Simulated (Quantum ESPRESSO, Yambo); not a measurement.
# PbO (Massicot): Bethe-Salpeter spectra with Yambo, part 3 of 3

Aim: the absorption spectrum of PbO (Massicot) with electron-hole interaction, and what each part of the kernel does.

Quantum ESPRESSO 7.5 and Yambo 5.3.0; PBEsol and many-body steps on it, plane waves. Known limits of the many-body steps: not at the basis limit; no spin-orbit coupling; coarse k mesh; bindings not settled in the k mesh.

So far. Step 10 (Finite momentum (q 3)): The lowest state lies at 2.979 eV.

## 11. RPA with local fields (no direct term)

Level of this step: Bethe-Salpeter equation on PBEsol with a scissors shift, plane waves, norm-conserving pseudopotentials (Yambo).

File bse9.in:

```
optics
bss
bse
em1s
dipoles
rim_cut
RandQpts= 1000000
RandGvec= 1 RL
Chimod= "HARTREE"
BSKmod= "HARTREE"
BSEmod= "resonant"
BSSmod= "h"
BSENGexx= 30 Ry
BSENGBlk= 6 Ry
% BSEQptR
 1 | 1 |
%
% BSEBands
 45 | 64 |
%
% BEnRange
 0 | 8 | eV
%
% BDmRange
 0.1 | 0.1 | eV
%
BEnSteps= 161
% BLongDir
 1 | 0 | 0 |
%
% BndsRnXs
 1 | 161 |
%
NGsBlkXs= 6 Ry
% LongDrXs
 1 | 1 | 1 |
%
% KfnQP_E
 0.587 | 1.0 | 1.0 |
%
BSHayTrs= -0.02
```

Command:

```console
OMP_NUM_THREADS=2 mpirun -n 2 yambo -F bse9.in -J bse9,bse3_W -C bse9 > bse9.log
```

Output:

```text
 Yambo, version 5.3.0

 [02] CORE Variables Setup
 =========================

  [... cell, symmetries and grids as in the set-up ...]

  [02.05] Energies & Occupations
  ==============================

  [X] === General ===
  [X] Electronic Temperature                        :  0.000000  0.000000 [eV K]
  [X] Bosonic    Temperature                        :  0.000000  0.000000 [eV K]
  [X] Finite Temperature mode                       : no
  [X] El. density                                   :  0.72832E+24 [cm-3]
[...]
[08.02] BSE solver(s) @q1
  =========================

  [08.03] Haydock Solver in the optics basis @q1 using the hermitian scheme
  =========================================================================

  Accuracy (requested)      : -0.020000 [o/o]

  [WARNING] [EPS_extend] Possible inaccuracy in the EPS prolungation

  [WARNING] [EPS_extend] Possible inaccuracy in the EPS prolungation

  [WARNING] [EPS_extend] Possible inaccuracy in the EPS prolungation

[...]
[WARNING] [EPS_extend] Possible inaccuracy in the EPS prolungation

  [WARNING] [EPS_extend] Possible inaccuracy in the EPS prolungation
  Iterations                :  110

 [11] Game Over & Game summary
```

Numbers from this step:

* transitions in the window: 1536
* direct gap of the transition levels: 3.372 eV

The ε₂ has structure finer than the step of the table below, so its rows give means over 0.5 eV, whole bins alone (the curve runs from 0 to 8 eV). Peaks (eV: height): BSE 3.70: 8.00, 4.35: 14.0, 5.80: 7.77, 6.15: 10.2, 7.10: 6.18; no electron-hole interaction 3.60: 9.85, 4.25: 10.8, 5.30: 9.01, 6.10: 15.3, 6.50: 8.53, 7.00: 10.2.

Field along x; broadening 0.1 eV; transition window only. Limits: finite bands, cutoff and mesh; no spin-orbit coupling; coarse k mesh. ε₂ against photon energy; means over each step:

```
photon energy (eV)     BSE  no electron-hole interaction
               0.5  0.0498                        0.0554
               1.0  0.0643                        0.0717
               1.5  0.0873                        0.0977
               2.0   0.129                         0.145
               2.5   0.222                         0.255
               3.0   0.682                         0.835
               3.5    4.49                          5.86
               4.0    5.40                          5.61
               4.5    11.5                          8.50
               5.0    4.22                          6.98
               5.5    5.66                          8.26
               6.0    7.33                          10.3
               6.5    4.98                          7.11
               7.0    5.21                          7.95
               7.5    3.63                          3.68
```

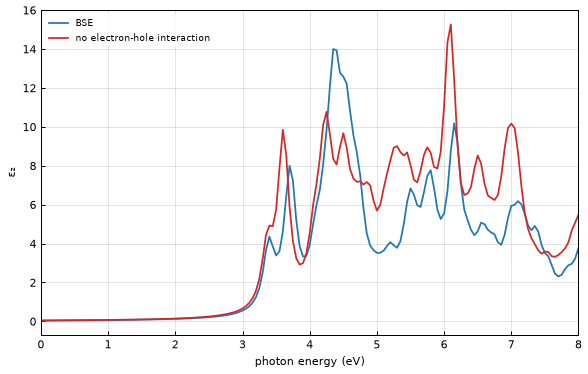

ε₂ against photon energy.

## 12. Bands beyond the database

File bse10.in:

```
optics
bss
bse
em1s
dipoles
rim_cut
RandQpts= 1000000
RandGvec= 1 RL
Chimod= "HARTREE"
BSKmod= "SEX"
BSEmod= "resonant"
BSSmod= "d"
BSENGexx= 30 Ry
BSENGBlk= 6 Ry
% BSEQptR
 1 | 1 |
%
% BSEBands
 56 | 302 |
%
% BEnRange
 0 | 6 | eV
%
% BDmRange
 0.1 | 0.1 | eV
%
BEnSteps= 121
% BLongDir
 1 | 0 | 0 |
%
% BndsRnXs
 1 | 161 |
%
NGsBlkXs= 6 Ry
% LongDrXs
 1 | 1 | 1 |
%
% KfnQP_E
 0.587 | 1.0 | 1.0 |
%
WRbsWF
```

Command:

```console
OMP_NUM_THREADS=2 mpirun -n 2 yambo -F bse10.in -J bse10,bse3_W -C bse10 > bse10.log
```

Output:

```text
 Yambo, version 5.3.0

 [02] CORE Variables Setup
 =========================

  [... cell, symmetries and grids as in the set-up ...]

  [02.05] Energies & Occupations
  ==============================

  [X] === General ===
  [X] Electronic Temperature                        :  0.000000  0.000000 [eV K]
  [X] Bosonic    Temperature                        :  0.000000  0.000000 [eV K]
  [X] Finite Temperature mode                       : no
  [X] El. density                                   :  0.72832E+24 [cm-3]
  [X] Fermi Level                                   :  10.12344 [eV]

  [X] === Gaps and Widths ===
  [X] Conduction Band Min                           :  2.359628 [eV]
  [X] Valence Band Max                              :  0.000000 [eV]
  [X] Filled Bands                                  :   56
  [X] Empty Bands                                   :   57  282
  [X] Direct Gap                                    :  2.785364 [eV]
  [X] Direct Gap localized at k                     :  11
  [X] Indirect Gap                                  :  2.359628 [eV]
  [X] Indirect Gap between kpts                     :   7  11
  [X] Last valence band width                       :  0.774453 [eV]
  [X] 1st conduction band width                     :  1.772513 [eV]

 [03] Transferred momenta grid and indexing
 ==========================================

 IBZ Q-points                                      :  12
 BZ  Q-points                                      :  16

 K/Q-points units:
 rlu = crystal or reduced units; cc = cartesian coordinates; iku = interal k-units

 Q [ 1]         [rlu]:  0.000000  0.000000  0.000000
 Q [ 2]         [rlu]:  0.000000  0.000000  0.250000
 Q [ 3]         [rlu]:  0.000000  0.000000 -0.500000
[...]
Eqp @ K [ 2]
[...]
Eqp @ K [ 3]
[...]
Eqp @ K [ 8]
[...]
Eqp @ K [ 9]
[...]
[... 41 further rows ...]
   22.53984  22.53984  22.53984  22.53984  23.57947  23.57947  23.57947  23.57947
   25.15934  25.15934  25.15934  25.15934  25.82655  25.82655  25.82656  25.82656

 [06] Dipoles
 ============

  [06.01] Setup: observables and procedures
  =========================================

  [WARNING] [r,Vnl^pseudo] included in position and velocity dipoles.

  [WARNING] In case H contains other non local terms, these are neglected

 [07] Static Dielectric Matrix
 =============================

 [RD./bse3_W//ndb.em1s]----------------------------------------------------------
  Brillouin Zone Q/K grids (IBZ/BZ)                :  12  16  12  16
  RL vectors                                       :  13905 [WF]
  Coulomb cutoff potential                         : none
  Electronic Temperature                           :  0.000000 [K]
  Bosonic    Temperature                           :  0.000000 [K]
  Static diel. fun.  energies                      : Perdew, Burke & Ernzerhof SOL(X)+Perdew, Burke & Ernzerhof SOL(C)
  wavefunctions                                    : Perdew, Burke & Ernzerhof SOL(X)+Perdew, Burke & Ernzerhof SOL(C)
  Global Gauge                                     : length
  X matrix size                                    :  263
  X band range                                     :    1  161
  X e/h energy range                               : -1.000000 -1.000000 [eV]
  X Time ordering                                  : T
  X Hxc Kernel                                     : HARTREE
  X Drude frequency                                :  0.000000  0.000000
  X poles                                          :  100.0000 [o/o]
  RL vectors in the sum                            :  13905
  [r,Vnl] included                                 : yes

[ERROR] STOP signal received while in[08.01.03] Loading Dipoles @q1
[ERROR] [DIP] Header not correct or missing while reading dipoles
```

The run stopped with an error.

The program's words: [ERROR] STOP signal received while in[08.01.03] Loading Dipoles @q1 [ERROR] [DIP] Header not correct or missing while reading dipoles

The fault put into this input: bands beyond the database.

## 13. Empty states on the mesh, 4×4×4 mesh, 113 bands

This step: Quantum ESPRESSO 7.5; DFT, PBEsol, plane waves, norm-conserving pseudopotentials.

File pw.in:

```
&control
  calculation = 'nscf'
  prefix = 'x'
  outdir = 'o'
  pseudo_dir = 'pseudo'
/
&system
  ibrav = 0
  nat = 8
  ntyp = 2
  ecutwfc = 76.0
  nbnd = 113
  force_symmorphic = .true.
/
&electrons
  conv_thr = 1e-9
  electron_maxstep = 80
  diago_full_acc = .true.
  diago_thr_init = 5e-6
/
ATOMIC_SPECIES
  Pb 207.2 Pb.upf
  O 15.999 O.upf
CELL_PARAMETERS angstrom
  5.8931000000 0.0000000000 0.0000000000
  0.0000000000 5.4904000000 0.0000000000
  0.0000000000 0.0000000000 4.7528000000
ATOMIC_POSITIONS crystal
  Pb 0.2297000000 0.9884000000 0.2500000000
  Pb 0.7703000000 0.0116000000 0.7500000000
  Pb 0.2297000000 0.5116000000 0.7500000000
  Pb 0.7703000000 0.4884000000 0.2500000000
  O 0.8653000000 0.0917000000 0.2500000000
  O 0.1347000000 0.9083000000 0.7500000000
  O 0.8653000000 0.4083000000 0.7500000000
  O 0.1347000000 0.5917000000 0.2500000000
K_POINTS automatic
  4 4 4 0 0 0
```

Command:

```console
OMP_NUM_THREADS=1 mpirun -n 4 pw.x -nk 4 -in pw.in > pw.out
```

Output:

```text
[banner, memory and clock lines left out]
Program PWSCF v.7.5 starts

     Atomic positions and unit cell read from directory:
     o/x.save/

     Message from routine setup:
     using ibrav=0 with symmetry is DISCOURAGED, use correct ibrav instead

     G-vector sticks info

     bravais-lattice index     =            0
     lattice parameter (alat)  =      11.1363  a.u.
     unit-cell volume          =    1037.7529 (a.u.)^3
     number of atoms/cell      =            8
     number of atomic types    =            2
     number of electrons       =       112.00
[...]
[... 3 further rows ...]
[...]
36.1229

          k = 0.0000 0.0000-0.6200 ( 11608 PWs)   bands (ev):

  -127.9979-127.9979-127.9979-127.9979 -69.6594 -69.6594 -69.6593 -69.6593
[...]
22.8954  22.8954  24.7476  24.7476  25.1554  25.1554  25.5333  25.5333
     [... 3 further rows ...]
    33.7748  33.7748  34.2920  34.2920  35.0011  35.0012  35.7884  35.7884
    36.3311

          k = 0.0000 0.2683 0.0000 ( 11643 PWs)   bands (ev):

     [... further k-points ...]

     highest occupied, lowest unoccupied level (ev):    10.1234   12.4831

     XML data file, pseudopotentials, collected wavefunctions
```

Run time: 97 s. Hardware: 4 MPI ranks; peak memory 0.76 GiB.

Numbers from this step:

```
gap                                                           : 2.360 eV
k of the valence top                                          : -0.5, 0, 0
k of the conduction bottom                                    : -0.5, -0.5, 0.25
least direct gap                                              : 2.650 eV
k points computed                                             : 36
lowest point of the top converged band, above the valence top : 25.51 eV
```

On this mesh the gap is 2.360 eV.

## 14. Conversion and set-up

This step: Yambo 5.3.0; conversion and set-up on PBEsol, plane waves, norm-conserving pseudopotentials.

Command:

```console
(cd o/x.save; p2y > p2y.log; mv SAVE ../..); yambo > setup.log
```

Output:

```text
 Yambo, version 5.3.0

 [02] CORE Variables Setup
 =========================

  [02.01] Unit cells
  ==================

  Cell kind             :  Unknown
  Atoms in the cell     :  Pb  O
  number of Pb atoms    :   4
  number of O  atoms    :   4

  List of atomic masses
  Mass of Pb    :  207.2000
  Mass of O     :  15.99900

  List of atomic coordinates    : [cc]
  Pb1       :   2.55802  10.25500   2.24537  order 1
  Pb2       :  8.578327  0.120354  6.736118  order 2
  Pb3       :  2.558018  5.308030  6.736118  order 3
  Pb4       :  8.578327  5.067322  2.245373  order 4
[...]
K/Q-points units:
 rlu = crystal or reduced units; cc = cartesian coordinates; iku = interal k-units

 Q [ 1]         [rlu]:  0.000000  0.000000  0.000000
 Q [ 2]         [rlu]:  0.000000  0.000000  0.250000
 Q [ 3]         [rlu]:  0.000000  0.000000 -0.500000
[...]
Q [ 8]         [rlu]:  0.000000 -0.500000  0.250000
 Q [ 9]         [rlu]:  0.000000 -0.500000 -0.500000
 Q [10]         [rlu]:  0.250000  0.000000  0.000000
     [... 24 further rows ...]
 Q [35]         [rlu]:  0.250000  0.500000 -0.250000
 Q [36]         [rlu]:  0.500000  0.250000 -0.250000

  [03.01] X indexes
  =================

   [03.01.01] Sigma indexes
   ========================

 [06] Game Over & Game summary
```

## 15. k mesh (4×4×4)

This step: Bethe-Salpeter equation on PBEsol with a scissors shift, plane waves, norm-conserving pseudopotentials.

File bse12.in:

```
optics
bss
bse
em1s
dipoles
rim_cut
RandQpts= 1000000
RandGvec= 1 RL
Chimod= "HARTREE"
BSKmod= "SEX"
BSEmod= "resonant"
BSSmod= "d"
BSENGexx= 30 Ry
BSENGBlk= 4 Ry
% BSEQptR
 1 | 1 |
%
% BSEBands
 45 | 64 |
%
% BEnRange
 0 | 7 | eV
%
% BDmRange
 0.1 | 0.1 | eV
%
BEnSteps= 141
% BLongDir
 1 | 0 | 0 |
%
% BndsRnXs
 1 | 113 |
%
NGsBlkXs= 4 Ry
% LongDrXs
 1 | 1 | 1 |
%
% KfnQP_E
 0.587 | 1.0 | 1.0 |
%
WRbsWF
```

Command:

```console
OMP_NUM_THREADS=2 mpirun -n 2 yambo -F bse12.in -J bse12 -C bse12 > bse12.log
```

Output:

```text
 Yambo, version 5.3.0

 [02] CORE Variables Setup
 =========================

  [... cell, symmetries and grids as in the set-up ...]

  [02.05] Energies & Occupations
  ==============================

  [X] === General ===
  [X] Electronic Temperature                        :  0.000000  0.000000 [eV K]
  [X] Bosonic    Temperature                        :  0.000000  0.000000 [eV K]
  [X] Finite Temperature mode                       : no
  [X] El. density                                   :  0.72832E+24 [cm-3]
[...]
[08.01.04] Independent Particles properties @q1
   ===============================================

   ==========================================================

   [BSE] Exchange components :  2875
   [BSE] Correlation components :   153   487

    [08.01.05.01] Screened interaction header I/O
    =============================================

    [08.01.05.02] Main kernel loop
    ==============================

    [08.01.05.03] Wave-Function Phases
    ==================================

    [BSE] WF phases found       :  90.27778 [o/o]

   [08.01.06] BSE solver(s) @q1
   ============================

   [08.01.07] Diago Solver @q1
   ===========================

 [11] Game Over & Game summary
```

This step gave:

- transitions in the window: 6144
- direct gap of the transition levels: 3.237 eV
- lowest state: 2.966 eV
- first strong exciton (over a fiftieth of the strongest listed): 3.062 eV
- binding of the lowest state below the direct gap: 0.2707 eV
- Coulomb term of one mesh cell: 0.2939 eV

The binding is 0.92 times the screened Coulomb term of one mesh cell (0.29 eV), so it is not shown settled.

The lowest state lies at 2.966 eV, 0.271 eV under the direct gap.

## 16. The runs together

```
                                   run   mesh  transitions  broadening (eV)  direct gap (eV)  lowest state (eV)  binding (eV)  mesh cell's term (eV)  tallest peak (eV)  height
                              excitons  2×2×4         1536              0.1            3.372              2.977         0.395                  0.462               3.75    21.4
            triplet (no exchange term)  2×2×4         1536              0.1            3.372              2.903         0.469                  0.462                  -       -
                         field along z  2×2×4         1536              0.1            3.372                  -             -                      -               3.00    19.2
                   beyond Tamm-Dancoff  2×2×4         1536              0.1            3.372              2.973         0.399                  0.462               3.75    20.2
                 finite momentum (q 2)  2×2×4          512              0.1                -              3.043             -                      -               3.10    12.3
                 finite momentum (q 3)  2×2×4          512              0.1                -              2.979             -                      -               5.40    2.41
RPA with local fields (no direct term)  2×2×4         1536              0.1            3.372                  -             -                      -               4.35    14.0
                        k mesh (4×4×4)  4×4×4         6144              0.1            3.237              2.966         0.271                  0.294               3.35    18.8
```

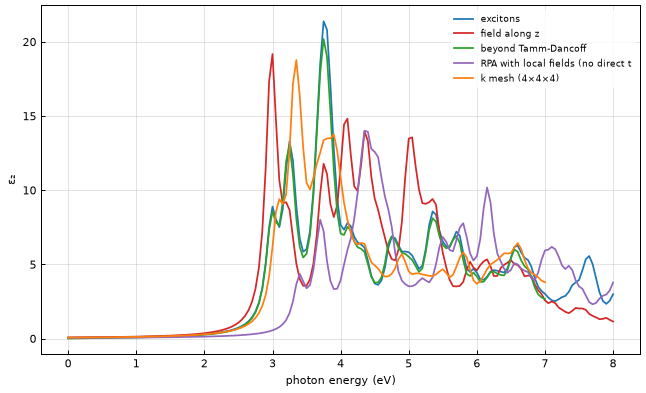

The spectra of the runs.

## 17. Outcome

```yaml
excitons: lowest state 2.977 eV (not settled in the k mesh)
triplet_no_exchange_term: lowest state 2.903 eV (not settled in the k mesh)
field_along_z: tallest peak 3.0 eV
beyond_tamm_dancoff: lowest state 2.973 eV (not settled in the k mesh)
finite_momentum_q_2: lowest state 3.043 eV (not settled in the k mesh)
finite_momentum_q_3: lowest state 2.979 eV (not settled in the k mesh)
rpa_with_local_fields_no_direct_term: tallest peak 4.3 eV
k_mesh_4x4x4: lowest state 2.966 eV (not settled in the k mesh)
```

What this shows: On the 2×2×4 mesh the lowest exciton lies at 2.977 eV, 0.395 eV below the direct gap; one cell of the mesh carries a screened Coulomb term of 0.46 eV by a cubic estimate, rough for this lattice, so this binding is not shown settled. Triplet (no exchange term), against «excitons (2×2×4)»: the lowest state moves by −0.074 eV (keys changed: BSENGexx, BEnSteps and BEnRange). Triplets are dark. Field along z, against «excitons (2×2×4)»: the tallest peak goes from 3.75 eV to 3.00 eV (keys changed: BSSmod, BLongDir and BSHayTrs). Beyond Tamm-Dancoff, against «excitons (2×2×4)»: the lowest state stays within 0.01 eV (keys changed: BSEmod, BEnSteps and BEnRange). Finite momentum (q 2), against «excitons (2×2×4)»: the lowest state moves by +0.066 eV (keys changed: BSEBands, BSEQptR, BEnSteps, BEnRange and the band window). Finite momentum (q 3), against «excitons (2×2×4)»: the lowest state stays within 0.01 eV (keys changed: BSEBands, BSEQptR, BEnSteps, BEnRange and the band window). RPA with local fields (no direct term), against «excitons (2×2×4)»: the tallest peak goes from 3.75 eV to 4.35 eV (keys changed: BSKmod, BSSmod and BSHayTrs). k mesh (4×4×4), against «excitons (2×2×4)»: the lowest state moves by −0.011 eV (keys changed: BndsRnXs, NGsBlkXs, BSENGBlk, BEnSteps, BEnRange and the mesh). A rigid shift treats all transitions alike. In the G0W0 table the openings from the upper filled bands to the empty bands at the same k run from +0.59 to +0.95 eV (median +0.69), where the shift is +0.59 eV, so peaks stand off by such differences. Lines within a few meV of each other can be one level split by numerical noise, or distinct levels. Screening is static and electronic alone, and only transitions inside the band window count. The 2×2×4 mesh is coarse for this cell, which bears on the long-range parts of exchange and screening. Where an edge is built on 6p states of lead, bismuth or thallium, scalar-relativistic gaps usually stand too wide, by a few tenths to over one eV. The many-body steps are scalar-relativistic: spin-orbit coupling is not in them.

[Paths, hosts, dates, memory and timing lines, banners, echoed tables and standing remarks are left out of the program output.]

[Logs are printed without paths, hosts, clocks, repeated set-up lines and the standing remarks that a program may print on its own settings, such as how far it seeks lower states.]

[Runs of the session that timed out or met a known fault of the program may be left out.]

[Hosts, paths, dates, database ids (printed as entryN), source tags and the programs' standing remarks are cut or masked in the printed files.]
